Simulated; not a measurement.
# Ba₄Ta₂O₉: crystal structure

Ba₄Ta₂O₉, hexagonal, space group P6₃/m (No. 176), with a = 6.094 Å and c = 16.526 Å. The picture shows the structure after relaxing cell and atoms with r²SCAN.

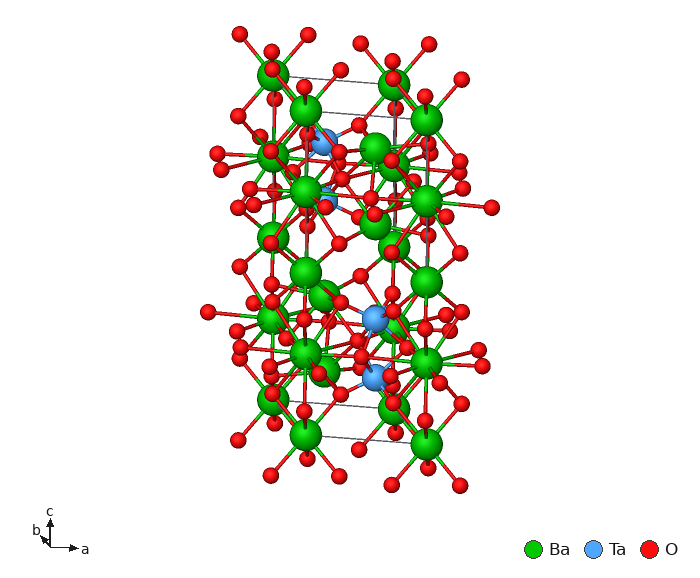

Atoms beyond the cell are drawn where they complete the neighbours of those inside.

Of the 8 Ba atoms in the cell, 2 have twelve O neighbours, nine at 2.76–3.03 Å and three at 3.36 Å, at the corners of a distorted anticuboctahedron. The other 6 have six O neighbours, 2.63–2.79 Å away. Each Ta has six O neighbours, three at 1.89 Å and three at 2.15 Å. Taken together, the bonds run through the whole crystal in three dimensions.

With 2 formula units in a cell of 531.6 Å³ the density is 6.59 g/cm³. The run says nothing on whether this crystal structure is the stable one.

Measured cost: 2.4 min on 4 threads of Arm Neoverse V2, shared host (cell relaxation, r2SCAN, Ba4Ta2O9, 30 atoms, k-mesh 5×5×2, cutoff 500 eV).
